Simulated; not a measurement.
**Single-point calculation of CaMoO$_{4}$**

System: CaMoO$_{4}$ (12 atoms in the cell).
Method: DFT PBE, scalar-relativistic, plane waves, PAW, no spin polarisation.

The structure derives from an entry of the Crystallography Open Database. Figures and captions count atoms from 1; the log counts them from 0 in places.

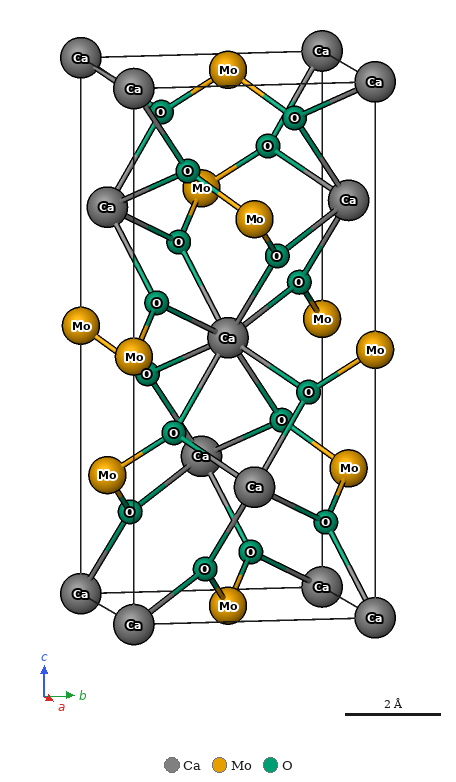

**Figure 1.** The structure as given in the input (ball-and-stick view of the cell 2 times as large as that of the calculation, set on its symmetry axes, seen slightly off an axis). Near neighbours in the crystal (not all of them lie inside the picture): Ca has 8 O at 2.44 to 2.47 Å; Mo has 4 O at 1.77 Å; O has 2 Ca at 2.44 to 2.47 Å and 1 Mo at 1.77 Å.

**Results in brief**

- outcome: converged
- space group (tolerance 0.01 Å): I4₁/a (88)
- electrons treated: 96
- free energy: −18096.0561 eV
- Fermi energy: 8.725 eV
- gap on the k-point mesh: 3.48 eV
- pressure: 4.79 GPa
- largest force (length of the vector): 0.465 eV/Å
- hardware: 4 threads of Intel Xeon @ 2.70GHz, 189 GiB of memory available, shared host
- wall time: 8 s (CPU time 29 s)
- peak memory: 0.73 GiB

**Input file**
```yaml
crystal:
  lattice:
    - [-2.6118, 2.6118, 5.71425]
    - [2.6118, -2.6118, 5.71425]
    - [2.6118, 2.6118, -5.71425]
  atoms:
    - { symbol: Ca, position: [0.75, 0.25, 0.5] }
    - { symbol: Ca, position: [0.0, 0.0, 0.0] }
    - { symbol: Mo, position: [0.25, 0.75, 0.5] }
    - { symbol: Mo, position: [0.5, 0.5, 0.0] }
    - { symbol: O, position: [0.57776, 0.98246, 0.89142] }
    - { symbol: O, position: [0.73246, 0.34104, 0.9047] }
    - { symbol: O, position: [0.09104, 0.68634, 0.10858] }
    - { symbol: O, position: [0.43634, 0.82776, 0.0953] }
    - { symbol: O, position: [0.17224, 0.26754, 0.60858] }
    - { symbol: O, position: [0.01754, 0.90896, 0.5953] }
    - { symbol: O, position: [0.65896, 0.56366, 0.39142] }
    - { symbol: O, position: [0.31366, 0.42224, 0.4047] }
basis:
  ecutwfc: 420
kpoints:
  mp_grid: { grid: [6, 6, 6] }
hamiltonian:
  xc: pbe
scf:
  occupations: { method: gaussian, width: 0.1 }
output:
  forces: true
  stress: true
  eigenvalues: true
```

Command:
```bash
dft run input.yaml --threads 4 --pin off --max-ram 10240MiB --backend cpu --events-out ev --progress --plain --runs-dir out
```

**Log**
```
Engine: dft, x86_64-unknown-linux-gnu
Pseudopotentials: kind: paw
Pseudopotential: Ca, paw, valence charge 10, recommended cutoff 420 eV (normal), Ca.paw
Pseudopotential: Mo, paw, valence charge 14, recommended cutoff 420 eV (normal), Mo.paw
Pseudopotential: O, paw, valence charge 6, recommended cutoff 420 eV (normal), O.paw
Functional definition: PBE
  parameter kappa = 0.804
  parameter beta = 0.06672455060314922
  exchange = pbe_x(kappa = kappa, mu = beta*pi^2/3)
  correlation = pbe_c(beta = beta)
Crystal: 12 atoms, lattice volume = 155.919 Å³
Basis set: ecut = 420 eV, 3067 PW (Γ), exchange–correlation on 96×96×96 points (8 copies of the dense FFT grid, shifted against one another)
Bands: 60, of which v1, the nominal top of the filled ones, is band 48 counted from 1 (47 counted from 0)
Symmetry: 8 space group operations
Space group: I41/a (ITA 88), of the structure as read, at distance tolerance 5.4e-5 Å
k-points: 36 of 216
Non-local potential: Ca, projectors of the file, l = 0: 3, l = 1: 2, l = 2: 2
Non-local potential: Mo, projectors of the file, l = 0: 3, l = 1: 2, l = 2: 2, l = 3: 1
Non-local potential: O, projectors of the file, l = 0: 2, l = 1: 2, l = 2: 1
PAW form: soft (Blöchl's): semilocal exchange-correlation on the pseudo side does not see the compensation charge
PAW one-centre angular grid: Ca, 110 points (default); XC on 64 Gauss nodes
PAW one-centre angular grid: Mo, 590 points (default); XC on 64 Gauss nodes
PAW one-centre angular grid: O, 110 points (default); XC on 64 Gauss nodes
Initial density: superposition of atomic densities (neutral atoms: chi_scale 0, normalization atom), corrected by the library's trained network
Initial wavefunctions: pseudopotential atomic-orbital guess
Functional: x = pbe(κ = 0.804, μ = 0.2195149727645171), c = pbe(β = 0.06672455060314922)
SCF iter   1: F=—  HF=-18096.053929 eV  |F-HF|=—  |Δ(HF+E_count)|=         —  Δρ=1.24e-3  dr2=7.72e-4  ethr=1.77e-3  ⟨swp⟩=9.4  Hψ=9581  notcnv=0
preconditioner: auto → Resta (q_TF=auto, 2.516 Å⁻¹)  ε∞=4.7  [insulator: Δε(μ)=3.475 eV  Ē_g=13.420 eV  σ=0.100 eV  W_gap=1.00  n_scr=36 (ndim 8)  ℏωp=25.9 eV  f_vac=0.040  D(μ)=0.00/eV (n_scr^D=0)  ε∞_Penn≈4.7]
SCF iter   2: F=—  HF=-18096.055503 eV  |F-HF|=—  |Δ(HF+E_count)|=   1.57e-3  Δρ=6.97e-4  dr2=2.62e-4  ethr=8.04e-7  ⟨swp⟩=2.1  Hψ=4218  notcnv=0
SCF iter   3: F=—  HF=-18096.056065 eV  |F-HF|=—  |Δ(HF+E_count)|=   5.62e-4  Δρ=3.42e-4  dr2=1.11e-4  ethr=2.73e-7  ⟨swp⟩=2.0  Hψ=2922  notcnv=0
automatic band count: iteration 3 solves 55 bands in place of 60: the levels show a gap, and the empty bands left out lie too high to hold charge; the band table lists the bands solved (type scf.n_extra_bands for more)
SCF iter   4: F=—  HF=-18096.056191 eV  |F-HF|=—  |Δ(HF+E_count)|=   1.25e-4  Δρ=5.56e-5  dr2=3.28e-6  ethr=1.15e-7  ⟨swp⟩=2.0  Hψ=2657  notcnv=0
SCF iter   5: F=—  HF=-18096.056130 eV  |F-HF|=—  |Δ(HF+E_count)|=   6.11e-5  Δρ=1.72e-5  dr2=4.78e-7  ethr=3.42e-9  ⟨swp⟩=2.0  Hψ=2703  notcnv=0
SCF iter   6: F=-18096.056130 eV  HF=-18096.056130 eV  |F-HF|=3.72e-8  |Δ(HF+E_count)|=   7.98e-7  Δρ=4.90e-6  dr2=3.39e-8  ethr=1.04e-10  ⟨swp⟩=7.8  Hψ=7791  notcnv=0
SCF 1 converged in 6 iterations: F = -18096.056130 eV  dr2 = 3.39e-8
  greatest PAW one-centre occupation: 0.999 electrons in one spin orbital (limit 2), on the Mo atom at site 3 (counted from 0), in its partial waves of l = 0
SCF converged after 6 iterations
Free energy (F): -18096.056130 eV
Harris-Foulkes:  -18096.056130 eV  (|F-HF|=3.72e-8)
Internal energy: -18096.056130 eV  (E = F + TS)
E sigma→0 (E₀):  -18096.056130 eV
Fermi energy:    8.725374 eV
--- Per-component energies (eV) ---
  E_band       = -739.226225
  E_kinetic    = 2836.704697
  E_local      = -6829.570922  (includes V_loc(G=0)·N_el)
  E_nonlocal   = 791.880841
  E_hartree    = 2357.162314
  E_xc         = -1231.703125
  E_vxc        = -1552.919430  (∫ρ·V_xc dr)
  E_paw        = -9381.339791  (= ΣΔE_a)
  E_vpaw       = -699.664734  (= ΣTr[D̂ρ^β])
  E_aug_tail   = 0.019851  (compensation charges beyond the density's cutoff)
  E_ewald      = -6639.209996
  E_smearing   = -0.000000  (= −TS)
  E_closure    = 0.000000  (closes the sum)
  Σ components = -18096.056130   (vs F -18096.056130, Δ=0.00e0)
--- Forces (eV/Å), atoms counted from 1 ---
  atom   1  Ca     0.00000000    -0.00000000     0.00000000
  atom   2  Ca     0.00000000    -0.00000000     0.00000000
  atom   3  Mo     0.00000000     0.00000000     0.00000000
  atom   4  Mo     0.00000000    -0.00000000     0.00000000
  atom   5  O      0.20485949     0.33901630     0.24432365
  atom   6  O     -0.33901630     0.20485949     0.24432365
  atom   7  O     -0.20485949    -0.33901630     0.24432365
  atom   8  O      0.33901630    -0.20485949     0.24432365
  atom   9  O     -0.20485949    -0.33901630    -0.24432365
  atom  10  O      0.33901630    -0.20485949    -0.24432365
  atom  11  O      0.20485949     0.33901630    -0.24432365
  atom  12  O     -0.33901630     0.20485949    -0.24432365
  max |Σ_I F_I| component: 8.33e-17 eV/Å
--- Stress (GPa, compression-positive) ---
        4.961967      -0.000000       0.000000
        0.000000       4.961967       0.000000
        0.000000       0.000000       4.438750
  P = ⅓ Tr σ = 4.7876 GPa (47.876 kbar)
--- Band table (eV; the first three rows and the last of 36) ---
  k-point 0: bands = ["-53.8599", "-53.8577", "-30.6919", "-30.6765", "-28.1811", "-28.1811", "-28.1737", "-28.1737", "-28.1554", "-28.1214", "-12.0027", "-11.8514", "-11.8514", "-11.8458", "-11.8458", "-11.6881", "-10.0203", "-9.0542", "-9.0198", "-8.9400", "-8.8992", "-8.8992", "-8.7684", "-8.7684", "2.3467", "2.7020", "2.7020", "2.7243", "2.7998", "3.1240", "3.7136", "3.8192", "3.8192", "3.8896", "4.3261", "4.5040", "5.2029", "5.2029", "5.3119", "5.7199", "5.8069", "5.8069", "5.8548", "5.8548", "6.3056", "6.6625", "6.9857", "6.9857", "10.4630", "10.8812", "11.2035", "11.2306", "12.6279", "12.6279", "13.0895"]
  k-point 1: bands = ["-53.8598", "-53.8579", "-30.6910", "-30.6775", "-28.1813", "-28.1806", "-28.1759", "-28.1741", "-28.1515", "-28.1230", "-12.0054", "-11.8775", "-11.8758", "-11.8585", "-11.8231", "-11.6849", "-9.8492", "-9.1010", "-9.0034", "-8.9872", "-8.9709", "-8.8359", "-8.8239", "-8.7679", "2.3973", "2.5219", "2.6923", "2.9192", "3.0357", "3.2162", "3.4671", "3.7070", "3.7486", "3.9436", "4.4137", "4.5932", "5.0097", "5.2508", "5.2581", "5.6682", "5.8151", "5.8631", "5.9086", "5.9525", "6.4075", "6.6087", "6.7362", "6.8979", "10.5796", "10.9633", "11.1463", "11.3045", "12.5618", "12.6197", "12.8822"]
  k-point 2: bands = ["-53.8594", "-53.8583", "-30.6881", "-30.6802", "-28.1818", "-28.1795", "-28.1793", "-28.1756", "-28.1434", "-28.1276", "-11.9975", "-11.9261", "-11.8913", "-11.8612", "-11.7740", "-11.6922", "-9.5236", "-9.2852", "-9.1741", "-8.9929", "-8.9879", "-8.8561", "-8.7658", "-8.7650", "2.4452", "2.6565", "2.6814", "2.9319", "3.1228", "3.2348", "3.4989", "3.6945", "3.8117", "3.9239", "4.2902", "4.8020", "5.1017", "5.1885", "5.2441", "5.5462", "5.7903", "5.8491", "5.9537", "6.1263", "6.2146", "6.4700", "6.5950", "6.7116", "10.7107", "10.9307", "11.1466", "11.3598", "12.3142", "12.5519", "12.8335"]
  k-point 35: bands = ["-53.8588", "-53.8588", "-30.6843", "-30.6843", "-28.1872", "-28.1872", "-28.1676", "-28.1676", "-28.1382", "-28.1382", "-11.9581", "-11.9581", "-11.8847", "-11.8847", "-11.7280", "-11.7280", "-9.4694", "-9.4694", "-9.0205", "-9.0205", "-8.9704", "-8.9704", "-8.7099", "-8.7099", "2.5520", "2.5520", "2.9266", "2.9266", "3.0635", "3.0635", "3.4871", "3.4871", "3.6166", "3.6166", "4.8980", "4.8980", "5.0259", "5.0259", "5.0886", "5.0886", "5.5463", "5.5463", "6.4640", "6.4640", "6.5476", "6.5476", "6.9198", "6.9198", "10.6783", "10.6783", "10.9454", "10.9454", "12.4326", "12.4326", "13.3833"]
```

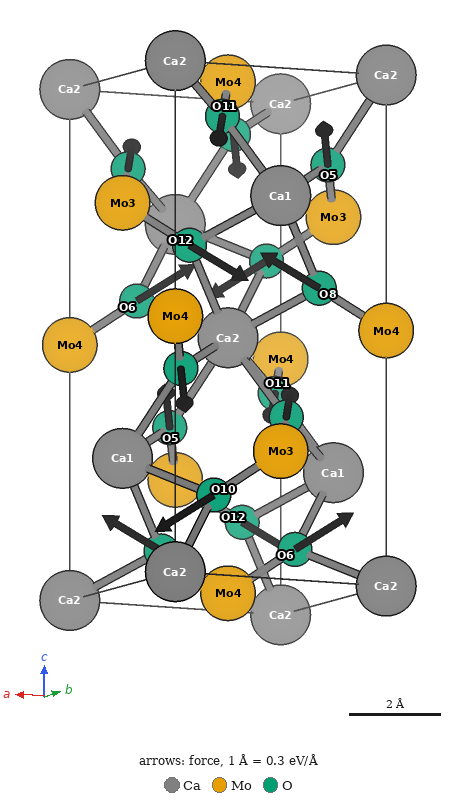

**Figure 2.** Forces on the atoms as black arrows (ball-and-stick view of the cell 2 times as large as that of the calculation, set on its symmetry axes, seen at an oblique angle; atoms are numbered from 1 in the order of the input). The largest act on all 8 O atoms (0.47 eV/Å). The geometry is not a stationary point of this energy.

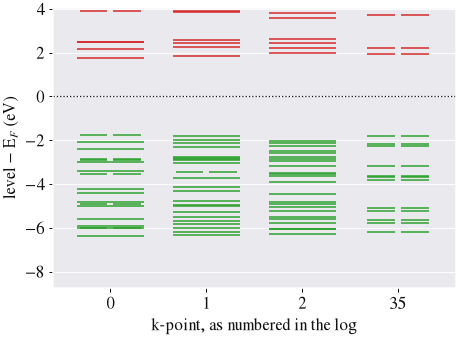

**Figure 3.** Kohn–Sham levels near the Fermi level (dotted) at the few k-points that the log prints; levels within 0.02 eV of each other stand side by side. Among these points the highest filled and lowest empty levels are 3.48 eV apart, which is the gap on the mesh.
